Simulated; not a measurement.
# A Sn(100) slab cut from the Fd-3m phase: a line through an energy map, part 4 of 4

How does the energy of a Sn(100) slab cut from the Fd-3m phase (18 atoms in the cell) vary with height of Sn13 above its place in the flat dimer, at height of Sn14 above its place in the flat dimer = 0.497 Å?

DFT PBEsol, scalar-relativistic, plane waves, PAW. Earlier steps stand in the parts before.

### 7 The run at (0.497 Å, 0.497 Å)

Input file input.yaml:

```yaml
crystal:
  lattice:
    - [4.6255803528, 0.0, 0.0]
    - [0.0, 9.2511607056, 0.0]
    - [0.0, 0.0, 23.678474177]
  atoms:
    - { symbol: Sn, position: [0.0, 0.25, 0.2118437377] }
    - { symbol: Sn, position: [0.0, 0.75, 0.2118437377] }
    - { symbol: Sn, position: [0.0, 0.5, 0.2809102496] }
    - { symbol: Sn, position: [0.0, 0.0, 0.2809102496] }
    - { symbol: Sn, position: [0.5, 0.5, 0.3499767614] }
    - { symbol: Sn, position: [0.5, 0.0, 0.3499767614] }
    - { symbol: Sn, position: [0.5, 0.7540461158, 0.4242723136] }
    - { symbol: Sn, position: [0.5, 0.247497653, 0.4184586377] }
    - { symbol: Sn, position: [0.0, 0.7563199048, 0.4999438472] }
    - { symbol: Sn, position: [0.0, 0.2466911386, 0.4869728826] }
    - { symbol: Sn, position: [0.0, 0.0189710148, 0.572251143] }
    - { symbol: Sn, position: [0.0, 0.485881326, 0.5611410506] }
    - { symbol: Sn, position: [0.5, 0.1579862532, 0.635925797] }
    - { symbol: Sn, position: [0.5, 0.4704942514, 0.635925797] }
    - { symbol: H, position: [-0.3045898427, 0.25, 0.1694126054] }
    - { symbol: H, position: [0.3045898427, 0.25, 0.1694126054] }
    - { symbol: H, position: [0.3027625626, 0.75, 0.1688415084] }
    - { symbol: H, position: [-0.3027625626, 0.75, 0.1688415084] }
basis:
  ecutwfc: 420
kpoints:
  mp_grid: { grid: [6, 3, 1] }
hamiltonian:
  xc: pbesol
scf:
  occupations: { method: gaussian, width: 0.05 }
output:
  forces: true
  eigenvalues: true
relax:
  adjacent_minimum: "off"
  f_tol: 0.03
  max_steps: 30
  constraints:
    - { sites: [0, 1, 2, 3, 4, 5, 14, 15, 16, 17] }
    - { sites: [12, 13], fix: z }
efield:
  axis: 3
  dipole_correction: true
  ramp_width: 0.04
```

Started as:

```bash
$ dft run input.yaml --threads 4 --pin off --max-ram 12288MiB --backend cpu --events-out ev --progress --plain --runs-dir out
```

Standard output:

```text
Warning: RAYON_NUM_THREADS=4 ignored (pool sized by the plan → 4); use --threads N
Engine: dft, aarch64-unknown-linux-gnu
Pseudopotentials: kind: paw
Pseudopotential: Sn, paw, valence charge 14, recommended cutoff 420 eV (normal), Sn.paw
Pseudopotential: H, paw, valence charge 1, recommended cutoff 420 eV (normal), H.paw
Functional definition: PBEsol
  exchange = pbesol_x
  correlation = pbesol_c
Crystal: 18 atoms, lattice volume = 1013.249 Å³
Basis set: ecut = 420 eV, 19795 PW (Γ), exchange–correlation on 64×128×320 points (8 copies of the dense FFT grid, shifted against one another)
Bands: 120, of which v1, the nominal top of the filled ones, is band 100 counted from 1 (99 counted from 0)
Symmetry: 2 space group operations
Space group: Pm (ITA 6), of the structure as read, at distance tolerance 1.0e-4 Å
k-points: 8 of 18 (time reversal used)
Non-local potential: Sn, projectors of the file, l = 0: 2, l = 1: 2, l = 2: 2, l = 3: 2
Non-local potential: H, projectors of the file, l = 0: 2, l = 1: 1
PAW form: soft (Blöchl's): semilocal exchange-correlation on the pseudo side does not see the compensation charge
PAW frozen core: Sn, regenerated for the run's functional, and the local potential with it (the file was generated under x = pbe(κ = 0.804, μ = 0.2195149727645171), c = pbe(β = 0.06672455060314922))
PAW one-centre angular grid: Sn, 590 points (default); XC on 64 Gauss nodes
PAW one-centre angular grid: H, 110 points (default); XC on 64 Gauss nodes
Initial density: superposition of atomic densities (neutral atoms: chi_scale 0, normalization atom), corrected by the library's trained network
Initial wavefunctions: pseudopotential atomic-orbital guess
Functional: x = pbesol(κ = 0.804, μ = 0.12345679012345678), c = pbesol(β = 0.046)
SCF iter   1: F=—  HF=-83355.055344 eV  |F-HF|=—  |Δ(HF+E_count)|=         —  Δρ=3.50e-3  dr2=8.82e-1  ethr=1.77e-3  p=0.008 e·Å  D=1.41e-3 V/Å  ΔV_dip=-0.03 eV  dr2_dipole=3.40e-1  V_vac-E_F(+/−)=4.54/4.58 eV  ⟨swp⟩=6.8  Hψ=3747  notcnv=0  defer=42
efield: sawtooth ramp at fractional position 0.8824 (placed from the atoms, in the widest stretch of the axis that holds none; the zero of the levels goes with the place), width 0.0400; the density the first Hamiltonian is built on has a dipole p = 0.008 e·Å; the dipole correction subtracts the counter field D = 1.41e-3 V/Å, which shifts the + side's vacuum level by -0.03 eV against the − side's; the planar-averaged density in the ramp window peaks in size at 1.4e-5 e/Å³
preconditioner: auto → LDOS  [metal: Δε(μ)=0.007 eV  Ē_g=18.667 eV  σ=0.050 eV  W_gap=0.08  n_scr=166 (ndim 8)  ℏωp=16.5 eV  f_vac=0.465  D(μ)=5.69/eV (n_scr^D=16)  β→1.0]
SCF iter   2: F=—  HF=-83355.008708 eV  |F-HF|=—  |Δ(HF+E_count)|=   4.66e-2  Δρ=2.40e-3  dr2=1.94e-1  ethr=4.41e-4  p=-0.032 e·Å  D=-5.73e-3 V/Å  ΔV_dip=0.14 eV  dr2_dipole=4.69e-2  V_vac-E_F(+/−)=4.56/4.43 eV  ⟨swp⟩=4.0  Hψ=2023  notcnv=0  defer=102
SCF iter   3: F=—  HF=-83354.973682 eV  |F-HF|=—  |Δ(HF+E_count)|=   3.50e-2  Δρ=1.13e-3  dr2=7.64e-2  ethr=9.69e-5  p=0.027 e·Å  D=4.80e-3 V/Å  ΔV_dip=-0.11 eV  dr2_dipole=2.59e-2  V_vac-E_F(+/−)=4.51/4.62 eV  ⟨swp⟩=3.5  Hψ=1764  notcnv=0  defer=102
SCF iter   4: F=—  HF=-83354.966679 eV  |F-HF|=—  |Δ(HF+E_count)|=   7.00e-3  Δρ=5.79e-4  dr2=2.10e-2  ethr=3.82e-5  p=0.021 e·Å  D=3.82e-3 V/Å  ΔV_dip=-0.09 eV  dr2_dipole=1.24e-2  V_vac-E_F(+/−)=4.49/4.58 eV  ⟨swp⟩=2.5  Hψ=1520  notcnv=0  defer=102
SCF iter   5: F=—  HF=-83354.964455 eV  |F-HF|=—  |Δ(HF+E_count)|=   2.22e-3  Δρ=2.75e-4  dr2=4.87e-3  ethr=1.05e-5  p=0.037 e·Å  D=6.69e-3 V/Å  ΔV_dip=-0.16 eV  dr2_dipole=1.38e-3  V_vac-E_F(+/−)=4.46/4.62 eV  ⟨swp⟩=2.4  Hψ=1742  notcnv=0  defer=102
SCF iter   6: F=—  HF=-83354.963935 eV  |F-HF|=—  |Δ(HF+E_count)|=   5.21e-4  Δρ=1.41e-4  dr2=1.05e-3  ethr=2.44e-6  p=0.042 e·Å  D=7.46e-3 V/Å  ΔV_dip=-0.18 eV  dr2_dipole=2.22e-4  V_vac-E_F(+/−)=4.45/4.63 eV  ⟨swp⟩=2.0  Hψ=1044  notcnv=0  defer=102
SCF iter   7: F=—  HF=-83354.963838 eV  |F-HF|=—  |Δ(HF+E_count)|=   9.71e-5  Δρ=6.93e-5  dr2=1.99e-4  ethr=5.27e-7  p=0.045 e·Å  D=8.07e-3 V/Å  ΔV_dip=-0.19 eV  dr2_dipole=2.04e-5  V_vac-E_F(+/−)=4.44/4.63 eV  ⟨swp⟩=2.0  Hψ=1003  notcnv=0  defer=102
SCF iter   8: F=—  HF=-83354.963829 eV  |F-HF|=—  |Δ(HF+E_count)|=   8.84e-6  Δρ=3.57e-5  dr2=5.94e-5  ethr=9.93e-8  p=0.046 e·Å  D=8.26e-3 V/Å  ΔV_dip=-0.20 eV  dr2_dipole=1.20e-6  V_vac-E_F(+/−)=4.44/4.64 eV  ⟨swp⟩=2.0  Hψ=1041  notcnv=0  defer=102
SCF iter   9: F=-83354.963811 eV  HF=-83354.963823 eV  |F-HF|=1.25e-5  |Δ(HF+E_count)|=   5.59e-6  Δρ=1.72e-5  dr2=1.23e-5  ethr=1.12e-8  p=0.045 e·Å  D=8.12e-3 V/Å  ΔV_dip=-0.19 eV  dr2_dipole=3.91e-6  V_vac-E_F(+/−)=4.44/4.63 eV  ⟨swp⟩=15.2  Hψ=4833  notcnv=0
SCF 1 converged in 9 iterations: F = -83354.963811 eV  dr2 = 1.23e-5
relax step   1: F+E_penalty+E_count = -83354.96381072 eV  Δ(F+E_penalty+E_count) = +0.000e0 eV  max|allowed force component| = 2.323e-1 eV/Å  Δτ_max = 0.0000 Å  (9 SCF iters, dr2 threshold 2.25e-5 eV, accepted)
[... from here on, the SCF cycles and remarks between the steps are left out ...]
relax step   2: F+E_penalty+E_count = -83354.98136173 eV  Δ(F+E_penalty+E_count) = -1.755e-2 eV  max|allowed force component| = 1.219e-1 eV/Å  Δτ_max = 0.0781 Å  (9 SCF iters, dr2 threshold 3.37e-6 eV, accepted)
relax step   3: F+E_penalty+E_count = -83354.98846530 eV  Δ(F+E_penalty+E_count) = -7.104e-3 eV  max|allowed force component| = 7.079e-2 eV/Å  Δτ_max = 0.0622 Å  (9 SCF iters, dr2 threshold 9.29e-7 eV, accepted)
relax step   4: F+E_penalty+E_count = -83355.00812656 eV  Δ(F+E_penalty+E_count) = -1.966e-2 eV  max|allowed force component| = 1.275e-1 eV/Å  Δτ_max = 0.2000 Å  (10 SCF iters, dr2 threshold 1.38e-6 eV, accepted)
relax step   5: F+E_penalty+E_count = -83355.02527544 eV  Δ(F+E_penalty+E_count) = -1.715e-2 eV  max|allowed force component| = 1.369e-1 eV/Å  Δτ_max = 0.1956 Å  (9 SCF iters, dr2 threshold 5.48e-6 eV, accepted)
relax step   6: F+E_penalty+E_count = -83355.03163540 eV  Δ(F+E_penalty+E_count) = -6.360e-3 eV  max|allowed force component| = 5.809e-2 eV/Å  Δτ_max = 0.0753 Å  (6 SCF iters, dr2 threshold 1.87e-5 eV, accepted)
relax step   7: F+E_penalty+E_count = -83355.03321342 eV  Δ(F+E_penalty+E_count) = -1.578e-3 eV  max|allowed force component| = 3.439e-2 eV/Å  Δτ_max = 0.0345 Å  (8 SCF iters, accepted)
relax step   8: F+E_penalty+E_count = -83355.03388976 eV  Δ(F+E_penalty+E_count) = -6.763e-4 eV  max|allowed force component| = 1.306e-2 eV/Å  Δτ_max = 0.0231 Å  (8 SCF iters, accepted)
SCF converged after 8 iterations
Free energy (F): -83355.033890 eV
Harris-Foulkes:  -83355.033890 eV  (|F-HF|=1.75e-9)
Internal energy: -83355.024522 eV  (E = F + TS)
E sigma→0 (E₀):  -83355.029206 eV
Entropy (-TS):   -0.009368 eV (-0.520 meV/atom)
Fermi energy:    1.137738 eV
Dipole field:    D = 0.007019 V/Å  (p = 0.039303 e·Å, saw-weighted, corrected)
Work function:   Φ+ = 4.4413 eV   Φ− = 4.6076 eV
Levels:          The Fermi level and band energies are counted from a zero that moves with the ramp; work functions are not
--- Per-component energies (eV) ---
  E_band       = -2966.613708
  E_kinetic    = 2666.441811
  E_local      = -98596.421941  (includes V_loc(G=0)·N_el)
  E_nonlocal   = -418.620989
  E_hartree    = 49880.464404
  E_xc         = -5329.959009
  E_vxc        = -1384.739251  (∫ρ·V_xc dr)
  E_paw        = -56928.411604  (= ΣΔE_a)
  E_vpaw       = -4993.673008  (= ΣTr[D̂ρ^β])
  E_aug_tail   = -0.004370  (compensation charges beyond the density's cutoff)
  E_efield     = 0.000138  (sawtooth field / dipole correction)
  E_vefield    = -0.535041  (∫n·V_field dr)
  E_ewald      = 25367.499281
  E_core_change = 3.987757  (= ΣΔE_core)
  E_smearing   = -0.009368  (= −TS)
  E_closure    = -0.000000  (closes the sum)
  Σ components = -83355.033890   (vs F -83355.033890, Δ=0.00e0)
--- Forces (eV/Å), atoms counted from 1 ---
  atom   1  Sn     0.00000000    -0.00196184     0.23561723
  atom   2  Sn     0.00000000     0.00150427     0.18754433
  atom   3  Sn     0.00000000     0.02925571    -0.11508859
  atom   4  Sn     0.00000000    -0.02737865    -0.11375150
  atom   5  Sn     0.00000000     0.10919854     0.35668452
  atom   6  Sn     0.00000000    -0.09221482     0.33250454
  atom   7  Sn     0.00000000    -0.01306195    -0.00211810
  atom   8  Sn     0.00000000    -0.00246300    -0.00173708
  atom   9  Sn     0.00000000     0.00691442     0.00038476
  atom  10  Sn     0.00000000    -0.00431400    -0.00858393
  atom  11  Sn     0.00000000    -0.00509098    -0.00912343
  atom  12  Sn     0.00000000    -0.00484187     0.00840131
  atom  13  Sn     0.00000000    -0.00064913    -0.44207206
  atom  14  Sn     0.00000000     0.00504856    -0.37385541
  atom  15  H      0.00614738     0.00078570    -0.01928126
  atom  16  H     -0.00614738     0.00078570    -0.01928126
  atom  17  H      0.00736639    -0.00075746    -0.00812218
  atom  18  H     -0.00736639    -0.00075746    -0.00812218
  max |Σ_I F_I| component: 1.72e-6 eV/Å
--- Band table (eV; the first three rows and the last of 8) ---
  k-point 0: bands = ["-20.1931", "-20.1862", "-20.1750", "-20.1573", "-20.1478", "-20.1462", "-20.1199", "-20.1177", "-20.1064", "-20.1055", "-20.0937", "-20.0879", "-20.0824", "-20.0657", "-20.0621", "-20.0481", "-20.0345", "-20.0306", "-20.0291", "-20.0129", "-20.0090", "-19.9752", "-19.9679", "-19.9598", "-19.9589", "-19.9403", "-19.9342", "-19.9249", "-19.9184", "-19.8898", "-19.8796", "-19.8772", "-19.8738", "-19.8621", "-19.8576", "-19.8459", "-19.8402", "-19.8387", "-19.8273", "-19.8255", "-19.8232", "-19.8209", "-19.8154", "-19.8134", "-19.8048", "-19.7960", "-19.7876", "-19.7726", "-19.7722", "-19.7615", "-19.7595", "-19.7532", "-19.7530", "-19.7514", "-19.7329", "-19.7278", "-19.7257", "-19.7203", "-19.7109", "-19.7042", "-19.6892", "-19.6845", "-19.6828", "-19.6772", "-19.6739", "-19.6641", "-19.6451", "-19.6081", "-19.5892", "-19.5850", "-8.6871", "-8.1960", "-7.4859", "-7.4077", "-7.2727", "-7.0025", "-6.7680", "-6.3455", "-5.0428", "-4.3961", "-4.3806", "-3.4189", "-3.3210", "-2.1823", "-1.7721", "-1.2613", "-0.9474", "-0.7331", "-0.7031", "-0.5046", "-0.3803", "0.1246", "0.2362", "0.2609", "0.3345", "0.5979", "0.8403", "0.9414", "1.0367", "1.0580", "1.1387", "1.7440", "2.2901", "2.3063", "2.4866", "2.5544", "2.9246", "3.0588", "3.1712", "3.2827", "3.7511", "3.9576", "3.9640", "4.4820", "4.5143", "4.8694", "4.9099", "4.9637", "5.0377", "5.2343"]
[... 3 lines left out ...]
--- Relaxed structure (8 steps of the walk, 8 accepted, 0 SCFs on fresh bases) ---
  F+E_penalty+E_count = -83355.03388976 eV   max|allowed force component| = 1.306e-2 eV/Å
  atoms:
    - { symbol: Sn, position: [0.0, 0.25, 0.2118437377] }
    - { symbol: Sn, position: [0.0, 0.75, 0.2118437377] }
    - { symbol: Sn, position: [0.0, 0.5, 0.2809102496] }
    - { symbol: Sn, position: [0.0, 0.0, 0.2809102496] }
    - { symbol: Sn, position: [0.5, 0.5, 0.3499767614] }
    - { symbol: Sn, position: [0.5, 0.0, 0.3499767614] }
    - { symbol: Sn, position: [0.5, 0.7505070362830141, 0.4236028660070923] }
    - { symbol: Sn, position: [0.5, 0.24990107553952245, 0.42103220441890016] }
    - { symbol: Sn, position: [0.0, 0.7511746734097801, 0.4993177990988122] }
    - { symbol: Sn, position: [0.0, 0.24991966660082626, 0.49261797949894326] }
    - { symbol: Sn, position: [0.0, 0.007131346150955789, 0.5687605604848005] }
    - { symbol: Sn, position: [0.0, 0.4940390922494882, 0.5674429419885137] }
    - { symbol: Sn, position: [0.5, 0.09219457224336143, 0.635925797] }
    - { symbol: Sn, position: [0.5, 0.4142311829263128, 0.635925797] }
    - { symbol: H, position: [-0.3045898427, 0.25, 0.1694126054] }
    - { symbol: H, position: [0.3045898427, 0.25, 0.1694126054] }
    - { symbol: H, position: [0.3027625626, 0.75, 0.1688415084] }
    - { symbol: H, position: [-0.3027625626, 0.75, 0.1688415084] }
```

It took 4.6 min on 4 threads of Arm Neoverse V2, shared host; peak memory 2.6 GiB.

Relaxation path:

| step | E - E(step 1) (eV/cell) | largest force component (eV/Å) |
| --- | --- | --- |
| 1 | 0.0000 | 0.2323 |
| 2 | -0.0176 | 0.1219 |
| 3 | -0.0247 | 0.0708 |
| 4 | -0.0443 | 0.1275 |
| 5 | -0.0615 | 0.1369 |
| 6 | -0.0678 | 0.0581 |
| 7 | -0.0694 | 0.0344 |
| 8 | -0.0701 | 0.0131 |

Step 1 is the start.

Read from this run: work function 4.44 eV (top face), 4.61 eV (bottom face); dipole along +c 0.039 e·Å per cell.

### 8 What came out

What follows sums up all 4 parts.

| height of Sn13 above its place in the flat dimer (Å) | step | energy (eV) | slope (eV per Å) | band gap on the k-mesh (eV) | dipole moment (e·Å) |
| --- | --- | --- | --- | --- | --- |
| −0.771 | – | 0.012 | −0.17 | 0.26 | 0.055 |
| −0.522 | 3 | 0.000 | 0.08 | 0.31 | 0.058 |
| −0.261 | 4 | 0.062 | 0.40 | 0.28 | 0.060 |
| 0.000 | 5 | 0.209 | 0.73 | 0.13 | 0.062 |
| 0.249 | 6 | 0.415 | 0.89 | 0.00 | 0.053 |
| 0.497 | 7 | 0.604 | 0.44 | 0.00 | 0.039 |
| 0.746 | – | 0.606 | −0.07 | 0.00 | 0.056 |

Energies count from the lowest point of the line. Rows without a step come from runs not printed here or follow by symmetry. Slopes come from the forces (and the stress, where the cell changes), not from differences of energies.

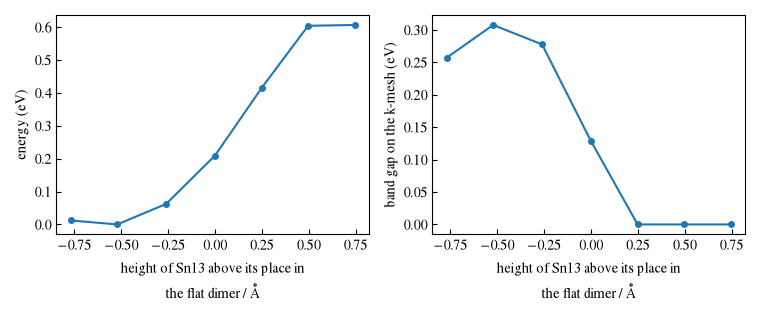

Energy and band gap on the k-mesh along the line.

Along the line the energy is lowest at −0.522 Å. Energies and slopes round the minimum, fitted together, put the minimum at −0.5963 Å, with a curvature of about 1 eV per Å². The highest point computed, at 0.746 Å, lies 0.606 eV above the lowest. The gap on the mesh reads zero on part of the line; semilocal functionals close small gaps early. This is one cut through a surface in two coordinates; it holds the lowest point sampled, which need not be a minimum. The gap on the mesh closes on part of the grid.
